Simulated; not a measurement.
**Electron–phonon scattering in ScAl3 (Pm-3m)**

How good a conductor is ScAl3 (Pm-3m) when only phonons scatter, and how much computing does the answer need?

Calculated with an electronic-structure code; DFT PBE, scalar-relativistic, plane waves, PAW.

### Step 1. Set-up

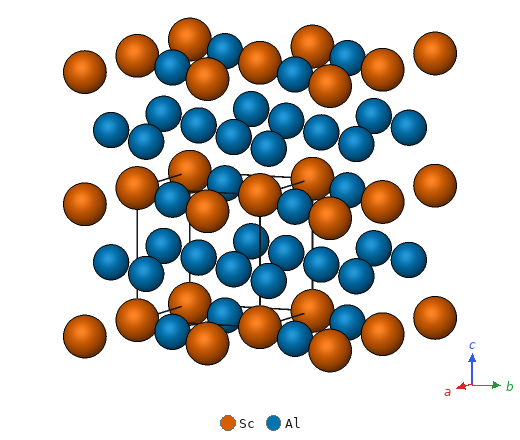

Start, viewed slightly off an axis; scandium orange, aluminium blue. 2×2×2 cells are drawn. Some periodic images of atoms are drawn too.

Coordinates:

```cif
data_structure
_symmetry_space_group_name_H-M 'P 1'
_symmetry_Int_Tables_number 1
_cell_length_a 4.0878
_cell_length_b 4.0878
_cell_length_c 4.0878
_cell_angle_alpha 90.000
_cell_angle_beta 90.000
_cell_angle_gamma 90.000
_cell_volume 68.31
loop_
_atom_site_label
_atom_site_type_symbol
_atom_site_fract_x
_atom_site_fract_y
_atom_site_fract_z
_atom_site_occupancy
Sc1 Sc 0.00000 0.00000 0.00000 1
Al2 Al 0.50000 0.00000 0.50000 1
Al3 Al 0.00000 0.50000 0.50000 1
Al4 Al 0.50000 0.50000 0.00000 1
```

### Step 2. Relaxing cell and atoms

The structure is brought to rest under this functional.

File input.yaml:

```yaml
crystal:
  lattice:
    - [4.08780657, 0.0, 0.0]
    - [0.0, 4.08780657, 0.0]
    - [0.0, 0.0, 4.08780657]
  atoms:
    - { symbol: Sc, position: [0.0, 0.0, 0.0] }
    - { symbol: Al, position: [0.5, 0.0, 0.5] }
    - { symbol: Al, position: [0.0, 0.5, 0.5] }
    - { symbol: Al, position: [0.5, 0.5, 0.0] }
kpoints:
  mp_grid: { grid: [8, 8, 8] }
hamiltonian:
  xc: pbe
scf:
  occupations: { method: gaussian, width: 0.1 }
output:
  forces: true
  stress: true
  eigenvalues: true
relax:
  adjacent_minimum: "off"
  f_tol: 0.005
  max_steps: 80
  cell: { stress_tol: 0.05 }
```

Launch:

```console
$ dft run input.yaml --threads 4 --pin off --max-ram 10240MiB --backend cpu --events-out ev --progress --plain --runs-dir out
```

Numbers of over 12 decimals in the logs are rounded to 6 here.

What it wrote:

```text
Engine: dft, aarch64-unknown-linux-gnu
Pseudopotentials: kind: paw
Pseudopotential: Sc, paw, valence charge 11, recommended cutoff 420 eV (normal), Sc.paw
Pseudopotential: Al, paw, valence charge 3, recommended cutoff 420 eV (normal), Al.paw
Functional definition: PBE
  parameter kappa = 0.804
  parameter beta = 0.066725
  exchange = pbe_x(kappa = kappa, mu = beta*pi^2/3)
  correlation = pbe_c(beta = beta)
Crystal: 4 atoms, lattice volume = 68.308 Å³
Basis set: ecut = 420 eV, 1357 PW (Γ), exchange–correlation on 60×60×60 points (8 copies of the dense FFT grid, shifted against one another)
Bands: 14, of which v1, the nominal top of the filled ones, is band 10 counted from 1 (9 counted from 0)
Symmetry: 48 space group operations
Space group: Pm-3m (ITA 221), of the structure as read, at distance tolerance 4.1e-5 Å
k-points: 35 of 512
Non-local potential: Sc, projectors of the file, l = 0: 3, l = 1: 2, l = 2: 3, l = 3: 1
Non-local potential: Al, projectors of the file, l = 0: 2, l = 1: 2, l = 2: 1
PAW form: soft (Blöchl's): semilocal exchange-correlation on the pseudo side does not see the compensation charge
PAW one-centre angular grid: Sc, 590 points (default); XC on 64 Gauss nodes
PAW one-centre angular grid: Al, 110 points (default); XC on 64 Gauss nodes
Initial density: superposition of atomic densities (neutral atoms: chi_scale 0, normalization atom), corrected by the library's trained network
Initial wavefunctions: pseudopotential atomic-orbital guess
Functional: x = pbe(κ = 0.804, μ = 0.219515), c = pbe(β = 0.066725)
SCF iter   1: F=—  HF=-3750.138138 eV  |F-HF|=—  |Δ(HF+E_count)|=         —  Δρ=2.88e-3  dr2=1.78e-2  ethr=1.77e-3  ⟨swp⟩=5.3  Hψ=2815  notcnv=0
preconditioner: auto → Kerker (q_TF=auto, 2.223 Å⁻¹)  [metal: Δε(μ)=0.051 eV  Ē_g=5.567 eV  σ=0.100 eV  W_gap=0.28  n_scr=18 (ndim 8)  ℏωp=15.6 eV  f_vac=0.000  D(μ)=1.45/eV (n_scr^D=6)]
SCF iter   2: F=—  HF=-3750.134806 eV  |F-HF|=—  |Δ(HF+E_count)|=   3.33e-3  Δρ=1.47e-3  dr2=3.77e-3  ethr=8.88e-5  ⟨swp⟩=1.0  Hψ=770  notcnv=0
SCF iter   3: F=—  HF=-3750.133839 eV  |F-HF|=—  |Δ(HF+E_count)|=   9.67e-4  Δρ=5.60e-4  dr2=5.93e-4  ethr=1.88e-5  ⟨swp⟩=2.2  Hψ=686  notcnv=0
SCF iter   4: F=—  HF=-3750.133671 eV  |F-HF|=—  |Δ(HF+E_count)|=   1.69e-4  Δρ=1.05e-4  dr2=8.58e-6  ethr=2.96e-6  ⟨swp⟩=2.0  Hψ=683  notcnv=0
SCF iter   5: F=—  HF=-3750.133710 eV  |F-HF|=—  |Δ(HF+E_count)|=   3.96e-5  Δρ=2.10e-5  dr2=2.02e-7  ethr=4.29e-8  ⟨swp⟩=2.1  Hψ=661  notcnv=0
SCF iter   6: F=-3750.133710 eV  HF=-3750.133710 eV  |F-HF|=7.95e-10  |Δ(HF+E_count)|=   5.63e-8  Δρ=2.97e-6  dr2=4.83e-9  ethr=5.00e-10  ⟨swp⟩=5.1  Hψ=2015  notcnv=0
SCF 1 converged in 6 iterations: F = -3750.133710 eV  dr2 = 4.83e-9
  greatest PAW one-centre occupation: 0.998 electrons in one spin orbital (limit 2), on the Sc atom at site 0 (counted from 0), in its partial waves of l = 0
relax step   1: F+E_penalty+E_count = -3750.13371020 eV  Δ(F+E_penalty+E_count) = +0.000e0 eV  max|allowed force component| = 1.845e-30 eV/Å  Δτ_max = 0.0000 Å  P = +1.188 GPa  Ω = 68.308 Å³  (6 SCF iters, dr2 threshold 1.00e-7 eV, accepted)
Crystal: 4 atoms, lattice volume = 69.869 Å³
Initial density: handed on by an earlier stage of this run
Initial wavefunctions: those handed on with the density
iter 1 solved again at ethr=9.84e-6 eV; its pass at ethr=3.10e-3 eV (dr2=1.97e-3 eV) is discarded
SCF iter   1: F=—  HF=-3750.135477 eV  |F-HF|=—  |Δ(HF+E_count)|=         —  Δρ=1.03e-3  dr2=2.02e-3  ethr=9.84e-6  ⟨swp⟩=2.0  Hψ=3269  notcnv=0
preconditioner: auto → Kerker (q_TF=auto, 2.215 Å⁻¹)  [metal: Δε(μ)=0.010 eV  Ē_g=5.517 eV  σ=0.100 eV  W_gap=0.05  n_scr=18 (ndim 8)  ℏωp=15.4 eV  f_vac=0.000  D(μ)=1.71/eV (n_scr^D=6)]
SCF iter   2: F=—  HF=-3750.135026 eV  |F-HF|=—  |Δ(HF+E_count)|=   4.51e-4  Δρ=4.60e-4  dr2=3.32e-4  ethr=9.84e-6  ⟨swp⟩=2.1  Hψ=586  notcnv=0
SCF iter   3: F=—  HF=-3750.134962 eV  |F-HF|=—  |Δ(HF+E_count)|=   6.40e-5  Δρ=1.94e-4  dr2=5.43e-5  ethr=1.66e-6  ⟨swp⟩=2.0  Hψ=672  notcnv=0
SCF iter   4: F=—  HF=-3750.134943 eV  |F-HF|=—  |Δ(HF+E_count)|=   1.94e-5  Δρ=4.11e-5  dr2=1.33e-6  ethr=2.72e-7  ⟨swp⟩=2.0  Hψ=671  notcnv=0
SCF iter   5: F=-3750.134942 eV  HF=-3750.134942 eV  |F-HF|=5.62e-9  |Δ(HF+E_count)|=   4.37e-7  Δρ=5.82e-6  dr2=1.95e-8  ethr=2.00e-9  ⟨swp⟩=5.1  Hψ=2128  notcnv=0
SCF 2 converged in 5 iterations: F = -3750.134942 eV  dr2 = 1.95e-8
relax step   2: F+E_penalty+E_count = -3750.13494221 eV  Δ(F+E_penalty+E_count) = -1.232e-3 eV  max|allowed force component| = 1.241e-30 eV/Å  Δτ_max = 0.0000 Å  P = -0.780 GPa  Ω = 69.869 Å³  energy of the carried Pulay correction = -5.709e-4 eV  (5 SCF iters, dr2 threshold 4.00e-7 eV, accepted)
Crystal: 4 atoms, lattice volume = 69.242 Å³
iter 1 solved again at ethr=1.46e-6 eV; its pass at ethr=3.10e-3 eV (dr2=2.93e-4 eV) is discarded
SCF iter   1: F=—  HF=-3750.136780 eV  |F-HF|=—  |Δ(HF+E_count)|=         —  Δρ=4.06e-4  dr2=3.11e-4  ethr=1.46e-6  ⟨swp⟩=2.1  Hψ=3385  notcnv=0
preconditioner: auto → Kerker (q_TF=auto, 2.218 Å⁻¹)  [metal: Δε(μ)=0.021 eV  Ē_g=5.538 eV  σ=0.100 eV  W_gap=0.12  n_scr=18 (ndim 8)  ℏωp=15.5 eV  f_vac=0.000  D(μ)=1.63/eV (n_scr^D=6)]
SCF iter   2: F=—  HF=-3750.136765 eV  |F-HF|=—  |Δ(HF+E_count)|=   1.54e-5  Δρ=1.81e-4  dr2=4.88e-5  ethr=1.46e-6  ⟨swp⟩=2.1  Hψ=596  notcnv=0
SCF iter   3: F=—  HF=-3750.136745 eV  |F-HF|=—  |Δ(HF+E_count)|=   2.01e-5  Δρ=7.88e-5  dr2=9.45e-6  ethr=2.44e-7  ⟨swp⟩=2.1  Hψ=677  notcnv=0
SCF iter   4: F=-3750.136741 eV  HF=-3750.136741 eV  |F-HF|=1.63e-7  |Δ(HF+E_count)|=   3.28e-6  Δρ=1.85e-5  dr2=2.77e-7  ethr=2.00e-9  ⟨swp⟩=2.8  Hψ=1709  notcnv=0
SCF 3 converged in 4 iterations: F = -3750.136741 eV  dr2 = 2.77e-7
relax step   3: F+E_penalty+E_count = -3750.13674114 eV  Δ(F+E_penalty+E_count) = -1.799e-3 eV  max|allowed force component| = 4.191e-31 eV/Å  Δτ_max = 0.0000 Å  P = -0.016 GPa  Ω = 69.242 Å³  energy of the carried Pulay correction = -3.432e-4 eV  (4 SCF iters, dr2 threshold 4.00e-7 eV, accepted)
Initial wavefunctions: pseudopotential atomic-orbital guess (no wavefunctions were taken with the density)
iter 1 solved again at ethr=1.36e-8 eV; its pass at ethr=3.10e-3 eV (dr2=2.73e-6 eV) is discarded
SCF iter   1: F=—  HF=-3750.137055 eV  |F-HF|=—  |Δ(HF+E_count)|=         —  Δρ=2.48e-5  dr2=2.68e-7  ethr=1.36e-8  ⟨swp⟩=2.9  Hψ=4111  notcnv=0
preconditioner: auto → Kerker (q_TF=auto, 2.218 Å⁻¹)  [metal: Δε(μ)=0.024 eV  Ē_g=5.538 eV  σ=0.100 eV  W_gap=0.13  n_scr=18 (ndim 8)  ℏωp=15.5 eV  f_vac=0.000  D(μ)=1.65/eV (n_scr^D=6)]
SCF iter   2: F=—  HF=-3750.137108 eV  |F-HF|=—  |Δ(HF+E_count)|=   5.28e-5  Δρ=1.32e-5  dr2=7.51e-8  ethr=1.34e-9  ⟨swp⟩=2.0  Hψ=704  notcnv=0
SCF iter   3: F=—  HF=-3750.137108 eV  |F-HF|=—  |Δ(HF+E_count)|=   3.67e-8  Δρ=3.19e-6  dr2=7.81e-9  ethr=3.76e-10  ⟨swp⟩=2.0  Hψ=700  notcnv=0
SCF iter   4: F=—  HF=-3750.137108 eV  |F-HF|=—  |Δ(HF+E_count)|=   1.24e-9  Δρ=5.63e-7  dr2=1.13e-10  ethr=3.91e-11  ⟨swp⟩=2.4  Hψ=719  notcnv=0
SCF iter   5: F=-3750.137108 eV  HF=-3750.137108 eV  |F-HF|=1.36e-12  |Δ(HF+E_count)|=  1.22e-10  Δρ=5.64e-8  dr2=9.53e-13  ethr=1.00e-12  ⟨swp⟩=4.0  Hψ=1512  notcnv=0
SCF 4 converged in 5 iterations: F = -3750.137108 eV  dr2 = 9.53e-13
relax step   4: F+E_penalty+E_count = -3750.13710782 eV  Δ(F+E_penalty+E_count) = -3.667e-4 eV  max|allowed force component| = 3.369e-31 eV/Å  Δτ_max = 0.0000 Å  P = -0.010 GPa  Ω = 69.242 Å³  stress off target by 1.01e-2 GPa  SCF on the basis re-selected at this cell (its energy is not comparable with the rows above)  (5 SCF iters)
basis re-selected at this cell: Δ(F+E_penalty+E_count) = -3.667e-4 eV, ΔP = +0.006 GPa vs the last step (what re-selecting the basis moved, of the pressure what is left beyond the Pulay correction that the steps carried, after the strain that the cell walked since its last selection, with what the two solves' SCF thresholds leave and, on support functions, any second-order correction that the steps lacked; it is no m [...]
SCF converged after 5 iterations
Free energy (F): -3750.137108 eV
Harris-Foulkes:  -3750.137108 eV  (|F-HF|=1.36e-12)
Internal energy: -3750.128863 eV  (E = F + TS)
E sigma→0 (E₀):  -3750.132985 eV
Entropy (-TS):   -0.008245 eV (-2.061 meV/atom)
Fermi energy:    9.128990 eV
--- Per-component energies (eV) ---
  E_band       = -127.999197
  E_kinetic    = 332.429607
  E_local      = -1011.697339  (includes V_loc(G=0)·N_el)
  E_nonlocal   = 114.665354
  E_hartree    = 391.354892
  E_xc         = -224.812942
  E_vxc        = -217.795707  (∫ρ·V_xc dr)
  E_paw        = -2358.426489  (= ΣΔE_a)
  E_vpaw       = -128.310919  (= ΣTr[D̂ρ^β])
  E_aug_tail   = 0.000003  (compensation charges beyond the density's cutoff)
  E_ewald      = -993.641948
  E_smearing   = -0.008245  (= −TS)
  E_closure    = -0.000000  (closes the sum)
  Σ components = -3750.137108   (vs F -3750.137108, Δ=0.00e0)
--- Forces (eV/Å), atoms counted from 1 ---
  atom   1  Sc    -0.00000000     0.00000000     0.00000000
  atom   2  Al     0.00000000     0.00000000     0.00000000
  atom   3  Al    -0.00000000     0.00000000     0.00000000
  atom   4  Al     0.00000000    -0.00000000    -0.00000000
  max |Σ_I F_I| component: 4.93e-31 eV/Å
--- Stress (GPa, compression-positive) ---
       -0.010100       0.000000      -0.000000
        0.000000      -0.010100      -0.000000
       -0.000000      -0.000000      -0.010100
  P = ⅓ Tr σ = -0.0101 GPa (-0.101 kbar)
--- Band table (eV; the first three rows and the last of 35) ---
  k-point 0: bands = [... 6 lower, 6.4983, 7.2927, 7.2927, 7.2927, 10.3544, 10.3995, 10.3995, 10.3995]
  k-point 1: bands = [... 6 lower, 6.6112, 7.3125, 7.3125, 7.9887, 10.3160, 10.3160, 10.4433, 10.9192]
  k-point 2: bands = [... 6 lower, 6.9336, 7.3569, 7.3569, 8.7852, 10.1689, 10.1689, 10.5546, 11.4536]
  k-point 34: bands = [... 6 lower, 4.3255, 4.6748, 6.1584, 6.1584, 6.1584, 10.0280, 11.6871, 11.6871]
--- Relaxed structure (3 steps of the walk, 3 accepted, 1 SCFs on fresh bases) ---
  F+E_penalty+E_count = -3750.13710782 eV   max|allowed force component| = 3.369e-31 eV/Å   (the final SCF, on the basis selected at the relaxed cell)
  cell:  # Å, volume = 69.2422 Å³
    - [4.106359, 0, 0]
    - [0, 4.106359, 0]
    - [0, 0, 4.106359]
  atoms:
    - { symbol: Sc, position: [0, 0, 0] }
    - { symbol: Al, position: [0.5, 0, 0.5] }
    - { symbol: Al, position: [0, 0.5, 0.5] }
    - { symbol: Al, position: [0.5, 0.5, 0] }
```

Run time: 2.1 s. Hardware: 4 threads of Arm Neoverse V2, shared host; peak memory 0.38 GiB.

Relaxation path:

```
step  energy less that of the first step (eV)  largest force component (eV/Å)  pressure (GPa)  volume (Å³)
   1                                   0.0000                          0.0000            1.19        68.31
   2                                  -0.0012                          0.0000           -0.78        69.87
   3                                  -0.0030                          0.0000           -0.02        69.24
  4*                                  -0.0034                          0.0000           -0.01        69.24
```

Relaxation steps marked * repeat the geometry before them on a plane-wave basis chosen anew for their cell, so energy and pressure can jump there.

Forces are held to the 48 operations that the run works with; a distortion that breaks them can't arise in this run.

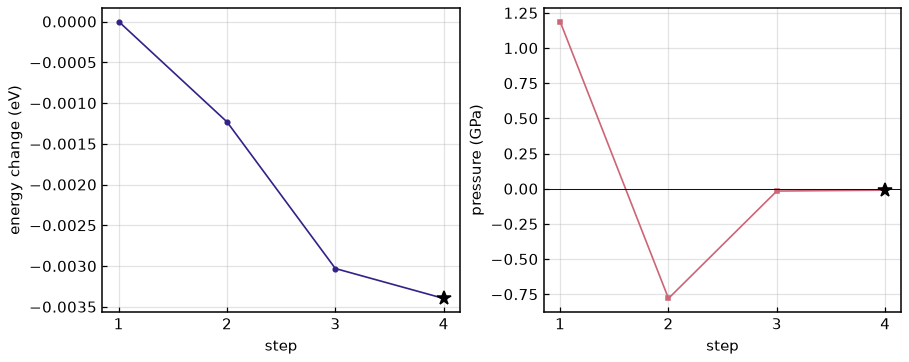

Energy and pressure along the relaxation. Stars mark steps on a basis chosen anew.

```
conventional cell, symmetrised  before  after  change
                         a (Å)   4.088  4.106  +0.5 %
                         b (Å)   4.088  4.106  +0.5 %
                         c (Å)   4.088  4.106  +0.5 %
              volume (Å³/atom)   17.08  17.31  +1.4 %
```

The relaxed structure:

```xyz
4
Lattice="4.1064 0.0000 0.0000 0.0000 4.1064 0.0000 0.0000 0.0000 4.1064" Properties=species:S:1:pos:R:3 pbc="T T T"
Sc    0.0000    0.0000    0.0000
Al    2.0532    0.0000    2.0532
Al    0.0000    2.0532    2.0532
Al    2.0532    2.0532    0.0000
```

Numbers from this step:

```
pressure          : -0.01010 GPa
volume per atom   : 17.31 Å³
metallic on mesh  : yes
gap on the k-mesh : 0 eV
```

The largest force is now zero by symmetry and the largest stress component 0.010 GPa, small enough for phonons.

(Continued in part 2 of 4.)

[Logs are printed without paths, hosts, clocks, repeated set-up lines and the standing remarks that a program may print on its own settings, such as how far it seeks lower states.]

[Hosts, paths, dates, database ids (printed as entryN), source tags and the programs' standing remarks are cut or masked in the printed files.]
